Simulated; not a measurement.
# Rb2As: one candidate of a structure search, part 2 of 2

Aim: relax a trial structure of Rb2As and see where it ends.

DFT PBE+D3(BJ), scalar-relativistic, plane waves, PAW. Earlier steps stand in the parts before.

**4. Final relaxation**

The end of the coarse run is made exact in the group found at a tolerance of 0.06 Å and reduced to its primitive cell.

The input, input.yaml:

```yaml
crystal:
  lattice:
    - [4.1200286875, 0.0, 0.0]
    - [0.0, 4.1200286875, 0.0]
    - [0.0, 0.0, 7.7564027623]
  atoms:
    - { symbol: Rb, position: [0.5, 0.5, 0.760552898] }
    - { symbol: Rb, position: [0.5, 0.5, 0.239447102] }
    - { symbol: As, position: [0.0, 0.0, 0.0] }
basis:
  ecutwfc: 420
kpoints:
  mp_grid: { grid: [12, 12, 6] }
hamiltonian:
  xc: pbe
  dispersion: d3bj
scf:
  occupations: { method: gaussian, width: 0.1 }
output:
  forces: true
  stress: true
  eigenvalues: true
relax:
  adjacent_minimum: "off"
  f_tol: 0.01
  max_steps: 80
  cell: { stress_tol: 0.05 }
```

Launch:

```
dft run input.yaml --threads 1 --pin off --max-ram 2048MiB --backend cpu --events-out ev --progress --plain --runs-dir out
```

What it wrote:

```text
Warning: RAYON_NUM_THREADS=1 ignored (pool sized by the plan → 1); use --threads N
Engine: dft, x86_64-unknown-linux-gnu
Pseudopotentials: kind: paw
Pseudopotential: Rb, paw, valence charge 9, recommended cutoff 420 eV (normal), Rb.paw
Pseudopotential: As, paw, valence charge 15, recommended cutoff 420 eV (normal), As.paw
Functional definition: PBE
  parameter kappa = 0.804
  parameter beta = 0.06672455060314922
  exchange = pbe_x(kappa = kappa, mu = beta*pi^2/3)
  correlation = pbe_c(beta = beta)
Crystal: 3 atoms, lattice volume = 131.662 Å³
Basis set: ecut = 420 eV, 2561 PW (Γ), exchange–correlation on 60×60×108 points (8 copies of the dense FFT grid, shifted against one another)
Bands: 21, of which v1, the nominal top of the filled ones, is band 17 counted from 1 (16 counted from 0)
Symmetry: 16 space group operations
Space group: P4/mmm (ITA 123), of the structure as read, at distance tolerance 5.1e-5 Å
k-points: 112 of 864
Non-local potential: Rb, projectors of the file, l = 0: 3, l = 1: 2, l = 2: 2
Non-local potential: As, projectors of the file, l = 0: 2, l = 1: 2, l = 2: 3, l = 3: 1
PAW form: soft (Blöchl's): semilocal exchange-correlation on the pseudo side does not see the compensation charge
PAW one-centre angular grid: Rb, 110 points (default); XC on 64 Gauss nodes
PAW one-centre angular grid: As, 590 points (default); XC on 64 Gauss nodes
Initial density: superposition of atomic densities (neutral atoms: chi_scale 0, normalization atom), corrected by the library's trained network
Initial wavefunctions: pseudopotential atomic-orbital guess
Functional: x = pbe(κ = 0.804, μ = 0.2195149727645171), c = pbe(β = 0.06672455060314922)
SCF iter   1: F=—  HF=-11391.688599 eV  |F-HF|=—  |Δ(HF+E_count)|=         —  Δρ=2.33e-3  dr2=4.48e-2  ethr=1.77e-3  ⟨swp⟩=8.0  Hψ=11879  notcnv=0
preconditioner: auto → LDOS  [metal: Δε(μ)=0.094 eV  Ē_g=11.332 eV  σ=0.100 eV  W_gap=0.48  n_scr=20 (ndim 8)  ℏωp=14.1 eV  f_vac=0.183  D(μ)=1.26/eV (n_scr^D=2)  β→1.0]
SCF iter   2: F=—  HF=-11391.691185 eV  |F-HF|=—  |Δ(HF+E_count)|=   2.59e-3  Δρ=2.77e-3  dr2=4.86e-2  ethr=1.36e-4  ⟨swp⟩=2.8  Hψ=4920  notcnv=0  defer=28
SCF iter   3: F=—  HF=-11391.680845 eV  |F-HF|=—  |Δ(HF+E_count)|=   1.03e-2  Δρ=3.81e-4  dr2=4.53e-4  ethr=1.36e-4  ⟨swp⟩=2.0  Hψ=3364  notcnv=0  defer=28
SCF iter   4: F=—  HF=-11391.680739 eV  |F-HF|=—  |Δ(HF+E_count)|=   1.06e-4  Δρ=4.60e-5  dr2=6.08e-6  ethr=1.37e-6  ⟨swp⟩=2.3  Hψ=3731  notcnv=0  defer=28
SCF iter   5: F=—  HF=-11391.680755 eV  |F-HF|=—  |Δ(HF+E_count)|=   1.62e-5  Δρ=1.16e-5  dr2=2.74e-7  ethr=1.84e-8  ⟨swp⟩=2.0  Hψ=4199  notcnv=0  defer=3
SCF iter   6: F=-11391.680755 eV  HF=-11391.680755 eV  |F-HF|=3.71e-9  |Δ(HF+E_count)|=   1.35e-7  Δρ=4.25e-6  dr2=2.16e-8  ethr=3.03e-10  ⟨swp⟩=8.4  Hψ=12350  notcnv=0
SCF 1 converged in 6 iterations: F = -11391.680755 eV  dr2 = 2.16e-8
relax step   1: F+E_penalty+E_count = -11391.68075513 eV  Δ(F+E_penalty+E_count) = +0.000e0 eV  max|allowed force component| = 7.975e-3 eV/Å  Δτ_max = 0.0000 Å  P = +0.213 GPa  Ω = 131.662 Å³  (6 SCF iters, dr2 threshold 1.00e-7 eV, accepted)
Crystal: 3 atoms, lattice volume = 132.721 Å³
Basis set: ecut = 420 eV, 2563 PW (Γ), exchange–correlation on 60×60×108 points (8 copies of the dense FFT grid, shifted against one another)
Initial density: handed on by an earlier stage of this run
Initial wavefunctions: those handed on with the density
iter 1 solved again at ethr=1.08e-6 eV; its pass at ethr=3.10e-3 eV (dr2=3.57e-4 eV) is discarded
SCF iter   1: F=—  HF=-11391.682637 eV  |F-HF|=—  |Δ(HF+E_count)|=         —  Δρ=3.17e-4  dr2=3.33e-4  ethr=1.08e-6  ⟨swp⟩=3.0  Hψ=14406  notcnv=0
preconditioner: auto → LDOS  [insulator: Δε(μ)=0.195 eV  Ē_g=11.287 eV  σ=0.100 eV  W_gap=0.63  n_scr=20 (ndim 8)  ℏωp=14.0 eV  f_vac=0.192  D(μ)=1.27/eV (n_scr^D=2)  ε∞_Penn≈2.5  β→1.0]
SCF iter   2: F=—  HF=-11391.682729 eV  |F-HF|=—  |Δ(HF+E_count)|=   9.19e-5  Δρ=2.80e-4  dr2=6.36e-4  ethr=1.01e-6  ⟨swp⟩=2.0  Hψ=3418  notcnv=0
SCF iter   3: F=—  HF=-11391.682598 eV  |F-HF|=—  |Δ(HF+E_count)|=   1.31e-4  Δρ=5.58e-5  dr2=2.46e-5  ethr=1.01e-6  ⟨swp⟩=2.0  Hψ=3321  notcnv=0
SCF iter   4: F=—  HF=-11391.682608 eV  |F-HF|=—  |Δ(HF+E_count)|=   1.02e-5  Δρ=1.06e-5  dr2=2.61e-7  ethr=9.09e-10  ⟨swp⟩=6.1  Hψ=13150  notcnv=0
SCF iter   5: F=-11391.682608 eV  HF=-11391.682608 eV  |F-HF|=1.04e-9  |Δ(HF+E_count)|=   2.21e-8  Δρ=3.15e-6  dr2=1.41e-8  ethr=7.89e-10  ⟨swp⟩=3.0  Hψ=8397  notcnv=0
SCF 2 converged in 5 iterations: F = -11391.682608 eV  dr2 = 1.41e-8
relax step   2: F+E_penalty+E_count = -11391.68260809 eV  Δ(F+E_penalty+E_count) = -1.853e-3 eV  max|allowed force component| = 3.648e-3 eV/Å  Δτ_max = 0.0052 Å  P = +0.141 GPa  Ω = 132.721 Å³  energy of the carried Pulay correction = -2.700e-5 eV  (5 SCF iters, dr2 threshold 3.00e-7 eV, accepted)
Crystal: 3 atoms, lattice volume = 138.055 Å³
Basis set: ecut = 420 eV, 2699 PW (Γ), exchange–correlation on 60×60×108 points (8 copies of the dense FFT grid, shifted against one another)
iter 1 solved again at ethr=1.28e-4 eV; its pass at ethr=3.10e-3 eV (dr2=4.24e-2 eV) is discarded
SCF iter   1: F=—  HF=-11391.693799 eV  |F-HF|=—  |Δ(HF+E_count)|=         —  Δρ=2.75e-3  dr2=4.23e-2  ethr=1.28e-4  ⟨swp⟩=1.0  Hψ=15577  notcnv=0
preconditioner: auto → LDOS  [metal: Δε(μ)=0.040 eV  Ē_g=11.292 eV  σ=0.100 eV  W_gap=0.22  n_scr=20 (ndim 8)  ℏωp=13.8 eV  f_vac=0.221  D(μ)=1.29/eV (n_scr^D=2)  β→1.0]
SCF iter   2: F=—  HF=-11391.700621 eV  |F-HF|=—  |Δ(HF+E_count)|=   6.82e-3  Δρ=2.95e-3  dr2=6.90e-2  ethr=1.28e-4  ⟨swp⟩=2.9  Hψ=4128  notcnv=0
SCF iter   3: F=—  HF=-11391.687011 eV  |F-HF|=—  |Δ(HF+E_count)|=   1.36e-2  Δρ=6.58e-4  dr2=3.43e-3  ethr=1.28e-4  ⟨swp⟩=2.0  Hψ=3203  notcnv=0
SCF iter   4: F=—  HF=-11391.686470 eV  |F-HF|=—  |Δ(HF+E_count)|=   5.42e-4  Δρ=7.60e-5  dr2=3.56e-5  ethr=1.04e-5  ⟨swp⟩=2.0  Hψ=3312  notcnv=0
SCF iter   5: F=—  HF=-11391.686465 eV  |F-HF|=—  |Δ(HF+E_count)|=   4.26e-6  Δρ=3.68e-5  dr2=5.46e-6  ethr=1.08e-7  ⟨swp⟩=2.0  Hψ=4200  notcnv=0
SCF iter   6: F=—  HF=-11391.686465 eV  |F-HF|=—  |Δ(HF+E_count)|=   2.83e-7  Δρ=1.04e-5  dr2=3.99e-7  ethr=1.65e-8  ⟨swp⟩=2.3  Hψ=4137  notcnv=0
SCF iter   7: F=-11391.686465 eV  HF=-11391.686465 eV  |F-HF|=1.76e-9  |Δ(HF+E_count)|=   1.41e-8  Δρ=4.67e-6  dr2=2.89e-8  ethr=6.66e-10  ⟨swp⟩=7.0  Hψ=11161  notcnv=0
SCF 3 converged in 7 iterations: F = -11391.686465 eV  dr2 = 2.89e-8
relax step   3: F+E_penalty+E_count = -11391.68646498 eV  Δ(F+E_penalty+E_count) = -3.857e-3 eV  max|allowed force component| = 3.244e-2 eV/Å  Δτ_max = 0.0595 Å  P = +0.026 GPa  Ω = 138.055 Å³  energy of the carried Pulay correction = -1.599e-4 eV  (7 SCF iters, dr2 threshold 2.20e-7 eV, accepted)
Crystal: 3 atoms, lattice volume = 138.410 Å³
Basis set: ecut = 420 eV, 2723 PW (Γ), exchange–correlation on 60×60×108 points (8 copies of the dense FFT grid, shifted against one another)
iter 1 solved again at ethr=9.82e-6 eV; its pass at ethr=3.10e-3 eV (dr2=3.24e-3 eV) is discarded
SCF iter   1: F=—  HF=-11391.687583 eV  |F-HF|=—  |Δ(HF+E_count)|=         —  Δρ=5.79e-4  dr2=2.87e-3  ethr=9.82e-6  ⟨swp⟩=3.0  Hψ=13702  notcnv=0
preconditioner: auto → LDOS  [insulator: Δε(μ)=0.119 eV  Ē_g=11.198 eV  σ=0.100 eV  W_gap=0.54  n_scr=16 (ndim 8)  ℏωp=13.8 eV  f_vac=0.220  D(μ)=1.34/eV (n_scr^D=2)  ε∞_Penn≈2.5  β→1.0]
SCF iter   2: F=—  HF=-11391.688254 eV  |F-HF|=—  |Δ(HF+E_count)|=   6.72e-4  Δρ=8.49e-4  dr2=5.76e-3  ethr=8.69e-6  ⟨swp⟩=2.0  Hψ=3416  notcnv=0
SCF iter   3: F=—  HF=-11391.687115 eV  |F-HF|=—  |Δ(HF+E_count)|=   1.14e-3  Δρ=2.75e-4  dr2=5.71e-4  ethr=8.69e-6  ⟨swp⟩=2.0  Hψ=3198  notcnv=0
SCF iter   4: F=—  HF=-11391.686992 eV  |F-HF|=—  |Δ(HF+E_count)|=   1.22e-4  Δρ=2.10e-5  dr2=5.11e-7  ethr=1.73e-6  ⟨swp⟩=2.0  Hψ=3231  notcnv=0
SCF iter   5: F=—  HF=-11391.687005 eV  |F-HF|=—  |Δ(HF+E_count)|=   1.30e-5  Δρ=8.92e-6  dr2=1.54e-7  ethr=1.99e-10  ⟨swp⟩=8.8  Hψ=13907  notcnv=0
SCF iter   6: F=-11391.687005 eV  HF=-11391.687005 eV  |F-HF|=3.93e-10  |Δ(HF+E_count)|=   3.08e-8  Δρ=2.47e-6  dr2=1.05e-8  ethr=1.99e-10  ⟨swp⟩=5.0  Hψ=8869  notcnv=0
SCF 4 converged in 6 iterations: F = -11391.687005 eV  dr2 = 1.05e-8
relax step   4: F+E_penalty+E_count = -11391.68700526 eV  Δ(F+E_penalty+E_count) = -5.403e-4 eV  max|allowed force component| = 1.765e-2 eV/Å  Δτ_max = 0.0114 Å  P = -0.076 GPa  Ω = 138.410 Å³  energy of the carried Pulay correction = -1.687e-4 eV  (6 SCF iters, dr2 threshold 6.58e-8 eV, accepted)
Crystal: 3 atoms, lattice volume = 137.778 Å³
Basis set: ecut = 420 eV, 2707 PW (Γ), exchange–correlation on 60×60×108 points (8 copies of the dense FFT grid, shifted against one another)
iter 1 solved again at ethr=5.75e-7 eV; its pass at ethr=3.10e-3 eV (dr2=1.90e-4 eV) is discarded
SCF iter   1: F=—  HF=-11391.687260 eV  |F-HF|=—  |Δ(HF+E_count)|=         —  Δρ=2.02e-4  dr2=1.42e-4  ethr=5.75e-7  ⟨swp⟩=3.0  Hψ=14696  notcnv=0
preconditioner: auto → LDOS  [insulator: Δε(μ)=0.135 eV  Ē_g=11.219 eV  σ=0.100 eV  W_gap=0.58  n_scr=16 (ndim 8)  ℏωp=13.8 eV  f_vac=0.220  D(μ)=1.31/eV (n_scr^D=2)  ε∞_Penn≈2.5  β→1.0]
SCF iter   2: F=—  HF=-11391.687300 eV  |F-HF|=—  |Δ(HF+E_count)|=   4.01e-5  Δρ=1.94e-4  dr2=2.92e-4  ethr=4.29e-7  ⟨swp⟩=2.0  Hψ=3430  notcnv=0
SCF iter   3: F=—  HF=-11391.687237 eV  |F-HF|=—  |Δ(HF+E_count)|=   6.25e-5  Δρ=3.18e-5  dr2=4.27e-6  ethr=4.29e-7  ⟨swp⟩=2.0  Hψ=3368  notcnv=0
SCF iter   4: F=—  HF=-11391.687247 eV  |F-HF|=—  |Δ(HF+E_count)|=   9.82e-6  Δρ=4.93e-6  dr2=4.08e-8  ethr=1.29e-8  ⟨swp⟩=2.1  Hψ=3370  notcnv=0
SCF iter   5: F=-11391.687247 eV  HF=-11391.687247 eV  |F-HF|=3.81e-9  |Δ(HF+E_count)|=   4.39e-8  Δρ=1.63e-6  dr2=4.07e-9  ethr=5.90e-11  ⟨swp⟩=6.9  Hψ=11998  notcnv=0
SCF 5 converged in 5 iterations: F = -11391.687247 eV  dr2 = 4.07e-9
relax step   5: F+E_penalty+E_count = -11391.68724700 eV  Δ(F+E_penalty+E_count) = -2.417e-4 eV  max|allowed force component| = 6.226e-3 eV/Å  Δτ_max = 0.0062 Å  P = +0.021 GPa  Ω = 137.778 Å³  energy of the carried Pulay correction = -1.534e-4 eV  (5 SCF iters, dr2 threshold 1.95e-8 eV, accepted)
Basis set: ecut = 420 eV, 2707 PW (Γ), exchange–correlation on 60×60×120 points (8 copies of the dense FFT grid, shifted against one another)
Initial wavefunctions: pseudopotential atomic-orbital guess (no wavefunctions were taken with the density)
iter 1 solved again at ethr=5.41e-7 eV; its pass at ethr=3.10e-3 eV (dr2=1.79e-4 eV) is discarded
SCF iter   1: F=—  HF=-11391.687440 eV  |F-HF|=—  |Δ(HF+E_count)|=         —  Δρ=2.71e-5  dr2=1.13e-7  ethr=5.41e-7  ⟨swp⟩=3.4  Hψ=18685  notcnv=0
eigensolver tolerance schedule: the retry pair's looser diagonalisation over-reported the residual by 1583.87 of it (diagonalisation noise at 0.38 of the residual, at the tolerance the schedule requests for it); recorded, not acted on — ethr = c·dr2/N_el stays at c = 1.0e-1
preconditioner: auto → LDOS  [insulator: Δε(μ)=0.133 eV  Ē_g=11.214 eV  σ=0.100 eV  W_gap=0.57  n_scr=16 (ndim 8)  ℏωp=13.8 eV  f_vac=0.220  D(μ)=1.31/eV (n_scr^D=2)  ε∞_Penn≈2.5  β→1.0]
SCF iter   2: F=—  HF=-11391.687466 eV  |F-HF|=—  |Δ(HF+E_count)|=   2.63e-5  Δρ=3.70e-6  dr2=1.13e-8  ethr=3.41e-10  ⟨swp⟩=2.9  Hψ=4891  notcnv=0
SCF iter   3: F=—  HF=-11391.687466 eV  |F-HF|=—  |Δ(HF+E_count)|=   6.58e-8  Δρ=1.76e-6  dr2=8.76e-9  ethr=3.42e-11  ⟨swp⟩=2.0  Hψ=4202  notcnv=0
SCF iter   4: F=—  HF=-11391.687466 eV  |F-HF|=—  |Δ(HF+E_count)|=   2.97e-8  Δρ=4.84e-7  dr2=8.90e-10  ethr=2.65e-11  ⟨swp⟩=2.0  Hψ=4198  notcnv=0
SCF iter   5: F=—  HF=-11391.687466 eV  |F-HF|=—  |Δ(HF+E_count)|=   1.78e-9  Δρ=1.98e-7  dr2=9.18e-11  ethr=2.70e-12  ⟨swp⟩=2.0  Hψ=4195  notcnv=0
SCF iter   6: F=-11391.687466 eV  HF=-11391.687466 eV  |F-HF|=3.64e-12  |Δ(HF+E_count)|=  3.27e-11  Δρ=7.02e-8  dr2=8.30e-12  ethr=1.00e-12  ⟨swp⟩=6.1  Hψ=10092  notcnv=0
SCF 6 converged in 6 iterations: F = -11391.687466 eV  dr2 = 8.30e-12
relax step   6: F+E_penalty+E_count = -11391.68746627 eV  Δ(F+E_penalty+E_count) = -2.193e-4 eV  max|allowed force component| = 6.174e-3 eV/Å  Δτ_max = 0.0000 Å  P = +0.023 GPa  Ω = 137.778 Å³  stress off target by 2.77e-2 GPa  SCF on the basis re-selected at this cell (its energy is not comparable with the rows above)  (6 SCF iters)
basis re-selected at this cell: Δ(F+E_penalty+E_count) = -2.193e-4 eV, ΔP = +0.002 GPa vs the last step (what re-selecting the basis moved, of the pressure what is left beyond the Pulay correction that the steps carried, after the strain that the cell walked since its last selection, with what the two solves' SCF thresholds leave and, on support functions, any second-order correction that the steps lacked; it is no measure of the basis error at this ecutwfc). The dense FFT grid was sized anew with the basis: this SCF ran on 30×30×60 points, the steps before it on 30×30×54, so part of this shift can come from that change (see relax.cell in the input reference). This SCF's stress stands 2.77e-2 GPa from its target on what of the cell is left free (relax.cell.stress_tol is 5.00e-2 GPa) and its largest allowed force component is 6.17e-3 eV/Å (relax.f_tol is 1.00e-2 eV/Å): within both
SCF converged after 6 iterations
Free energy (F): -11391.687466 eV
Harris-Foulkes:  -11391.687466 eV  (|F-HF|=3.64e-12)
Internal energy: -11391.680899 eV  (E = F + TS)
E sigma→0 (E₀):  -11391.684183 eV
Entropy (-TS):   -0.006567 eV (-2.189 meV/atom)
Fermi energy:    4.300719 eV
--- Per-component energies (eV) ---
  E_band       = -476.094783
  E_kinetic    = 487.677572
  E_local      = -4192.586018  (includes V_loc(G=0)·N_el)
  E_nonlocal   = -324.165508
  E_hartree    = 1873.323676
  E_xc         = -339.945171
  E_vxc        = -352.475113  (∫ρ·V_xc dr)
  E_paw        = -7070.752067  (= ΣΔE_a)
  E_vpaw       = 158.806797  (= ΣTr[D̂ρ^β])
  E_aug_tail   = 0.000006  (compensation charges beyond the density's cutoff)
  E_ewald      = -1824.631677
  E_disp       = -0.601711  (pairwise vdW)
  E_smearing   = -0.006567  (= −TS)
  E_closure    = 0.000000  (closes the sum)
  Σ components = -11391.687466   (vs F -11391.687466, Δ=0.00e0)
--- Forces (eV/Å), atoms counted from 1 ---
  atom   1  Rb    -0.00000000     0.00000000    -0.00617419
  atom   2  Rb    -0.00000000     0.00000000     0.00617419
  atom   3  As    -0.00000000     0.00000000     0.00000000
  max |Σ_I F_I| component: 4.34e-19 eV/Å
--- Stress (GPa, compression-positive) ---
        0.020448      -0.000000       0.000000
       -0.000000       0.020448       0.000000
        0.000000       0.000000       0.027748
  P = ⅓ Tr σ = 0.0229 GPa (0.229 kbar)
--- Band table (eV; the first three rows and the last of 112) ---
  k-point 0: bands = ["-30.1961", "-30.1920", "-30.1092", "-30.1092", "-30.0774", "-23.3160", "-23.2840", "-7.8926", "-7.3167", "-7.2751", "-7.2751", "-7.2188", "-7.2188", "-4.8731", "2.8153", "3.8307", "4.8624", "4.8624", "7.3906", "7.4779", "8.5632"]
  k-point 1: bands = ["-30.1961", "-30.1920", "-30.1092", "-30.1092", "-30.0774", "-23.3147", "-23.2852", "-7.8705", "-7.3449", "-7.2729", "-7.2729", "-7.2211", "-7.2211", "-4.8675", "2.6905", "4.0871", "4.8642", "4.8642", "7.2819", "7.4266", "8.4384"]
  k-point 2: bands = ["-30.1961", "-30.1920", "-30.1092", "-30.1092", "-30.0774", "-23.3119", "-23.2881", "-7.8177", "-7.4097", "-7.2678", "-7.2678", "-7.2263", "-7.2263", "-4.8566", "2.5184", "4.6133", "4.8680", "4.8680", "6.6902", "7.5165", "8.2831"]
  k-point 111: bands = ["-30.1965", "-30.1909", "-30.1093", "-30.1093", "-30.0770", "-23.2702", "-23.2515", "-7.5734", "-7.5734", "-7.5588", "-7.5177", "-7.5177", "-7.3619", "-4.5309", "3.0220", "3.0220", "3.4928", "7.3489", "7.3489", "7.9750", "8.0983"]
--- Relaxed structure (5 steps of the walk, 5 accepted, 1 SCFs on fresh bases) ---
  F+E_penalty+E_count = -11391.68746627 eV   max|allowed force component| = 6.174e-3 eV/Å   (the final SCF, on the basis selected at the relaxed cell)
  cell:  # Å, volume = 137.7779 Å³
    - [4.119499205443815, 0.0, 0.0]
    - [0.0, 4.119499205443815, 0.0]
    - [0.0, 0.0, 8.118778206734897]
  atoms:
    - { symbol: Rb, position: [0.49999999999999994, 0.49999999999999994, 0.7682087081317439] }
    - { symbol: Rb, position: [0.49999999999999994, 0.49999999999999994, 0.2317912918682562] }
    - { symbol: As, position: [2.434663903542748e-36, -4.260661831199809e-37, 2.982006872925564e-19] }
```

Wall time 90 s (1 thread of Intel Xeon Platinum 8375C at 2.90GHz (Ice Lake), shared host); peak memory 0.62 GiB.

The steps of the relaxation:

| step | energy from step 1 (eV/cell) | largest force component (eV/Å) | pressure (GPa) | volume (Å³) |
| --- | --- | --- | --- | --- |
| 1 | 0.0000 | 0.0080 | 0.21 | 131.66 |
| 2 | -0.0019 | 0.0036 | 0.14 | 132.72 |
| 3 | -0.0057 | 0.0324 | 0.03 | 138.06 |
| 4 | -0.0063 | 0.0176 | -0.08 | 138.41 |
| 5 | -0.0065 | 0.0062 | 0.02 | 137.78 |
| 6 | -0.0067 | 0.0062 | 0.02 | 137.78 |

Step 1 is the start. Step 6 repeats the geometry before it on a plane-wave basis chosen anew for that cell, so its energy need not be comparable with the rows above.

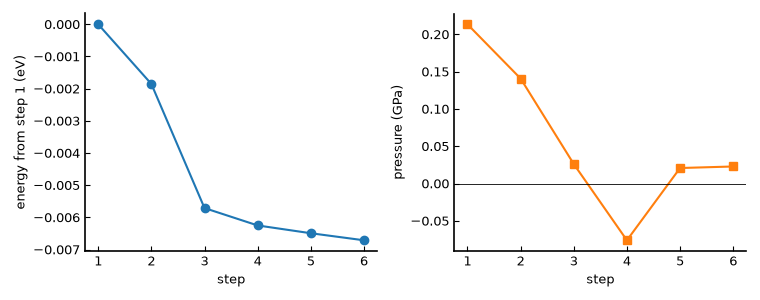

Energy and pressure along the relaxation.

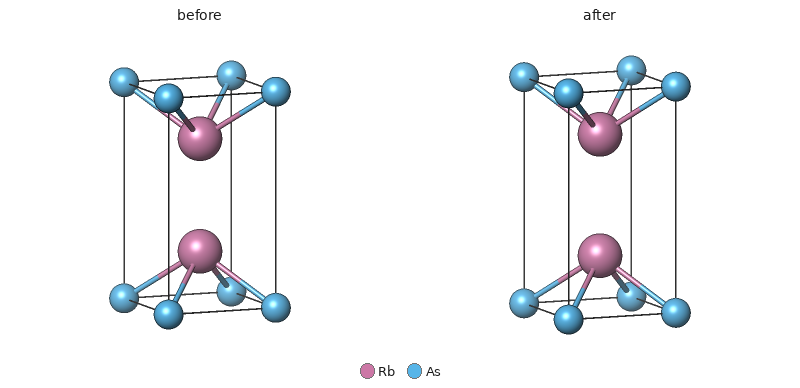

Before and after, at one scale.

|  | before | after | change |
| --- | --- | --- | --- |
| a (Å) | 4.120 | 4.119 | 0.0 % |
| b (Å) | 4.120 | 4.119 | 0.0 % |
| c (Å) | 7.756 | 8.119 | +4.7 % |
| volume (Å³/atom) | 43.89 | 45.93 | +4.6 % |
| shortest distance (Å) | 3.455 | 3.468 | +0.4 % |
| space group (0.01 Å) | P4/mmm | P4/mmm | same |

Forces and stress were held to the start's 16 operations: a distortion of lower symmetry was not tested.

**5. Variant: pseudopotentials.kind paw, pseudopotentials.source jth**

The input, input.yaml:

```yaml
crystal:
  lattice:
    - [4.1194992054, 0.0, 0.0]
    - [0.0, 4.1194992054, 0.0]
    - [0.0, 0.0, 8.1187782067]
  atoms:
    - { symbol: Rb, position: [0.5, 0.5, 0.7682087081] }
    - { symbol: Rb, position: [0.5, 0.5, 0.2317912919] }
    - { symbol: As, position: [0.0, 0.0, 0.0] }
basis:
  ecutwfc: 420
kpoints:
  mp_grid: { grid: [12, 12, 6] }
hamiltonian:
  xc: pbe
  dispersion: d3bj
  pseudopotentials: { kind: paw, source: jth }
scf:
  occupations: { method: gaussian, width: 0.1 }
output:
  forces: true
  eigenvalues: true
  stress: true
```

Launch:

```
dft run input.yaml --threads 1 --pin off --max-ram 2048MiB --backend cpu --events-out ev --progress --plain --runs-dir out
```

What it wrote, shortened:

```text
Warning: basis.ecutwfc = 420 eV is below the records' recommended 1350 eV, and the density's cutoff is lower with it unless basis.ecutrho_ratio is high enough to keep the records' density cutoff: compare with a run at a higher cutoff
Warning: <dir> the checks of this Rb dataset prove no rule for summing its radial tables, as where they were carried onto another mesh than they were made on, and Gregory's rule is taken, under which a leading mesh point left out moves its sums only by what lay on the interval it spanned. [...]
Warning: <dir> the checks of this As dataset prove no rule for summing its radial tables, as where they were carried onto another mesh than they were made on, and Gregory's rule is taken, under which a leading mesh point left out moves its sums only by what lay on the interval it spanned. [...]
Warning: RAYON_NUM_THREADS=1 ignored (pool sized by the plan → 1); use --threads N
[...]
SCF iter   8: F=-11383.373759 eV  HF=-11383.373759 eV  |F-HF|=4.90e-8  |Δ(HF+E_count)|=   6.71e-7  Δρ=5.40e-6  dr2=9.96e-8  ethr=3.03e-10  ⟨swp⟩=5.2  Hψ=11654  notcnv=0
[...]
SCF converged after 8 iterations
Free energy (F): -11383.373759 eV
[...]
E sigma→0 (E₀):  -11383.370446 eV
Entropy (-TS):   -0.006627 eV (-2.209 meV/atom)
Fermi energy:    4.372056 eV
[...]
--- Forces (eV/Å), atoms counted from 1 ---
  atom   1  Rb     0.00000000     0.00000000    -0.03084111
  atom   2  Rb     0.00000000     0.00000000     0.03084111
  atom   3  As     0.00000000    -0.00000000     0.00000000
[...]
--- Stress (GPa, compression-positive) ---
        0.178393       0.000000       0.000000
        0.000000       0.178393       0.000000
        0.000000       0.000000       0.151121
  P = ⅓ Tr σ = 0.1693 GPa (1.693 kbar)
--- Band table (eV; the first three rows and the last of 112) ---
[... band rows left out ...]
[...]
```

Run time: 13 s. Hardware: 1 thread of Intel Xeon Platinum 8375C at 2.90GHz (Ice Lake), shared host; peak memory 0.56 GiB.

| run | ending | energy change | pressure (GPa) | gap (eV) | force (eV/Å) | cycles | time |
| --- | --- | --- | --- | --- | --- | --- | --- |
| step 4 | converged | - | 0.0 | 0.00 | 0.01 | - | 90 s |
| variant | converged | not comparable | 0.2 | 0.00 | 0.03 | 8 | 13 s |

A change of potentials puts the total energy on another scale; the largest force goes from 0.01 to 0.03 eV/Å. The cutoff is far under what these potentials recommend, so these values carry a basis error that can be large.

**6. Results**

What follows sums up all 2 parts. Changes of volume or cell count from the first structure of part 1.

| quantity | value |
| --- | --- |
| symmetry at the end (tolerance 0.05 Å) | space group P4/mmm (No. 123) |
| conventional cell | a = 4.119 Å, b = 4.119 Å, c = 8.119 Å, α = 90.00°, β = 90.00°, γ = 90.00° |
| volume | 45.93 Å³/atom |
| energy over the elements | -0.08 eV/atom |
| gap on the mesh | none (metal) |

What this shows: The space group P4/mmm (No. 123) is kept, and the volume per atom shrinks by 61.7 % from the first guess. A negative formation energy is needed for stability but isn't enough; other structures and compounds were not set against it here. No finished test with a distortion of lower symmetry is shown, so the end may be a saddle point.
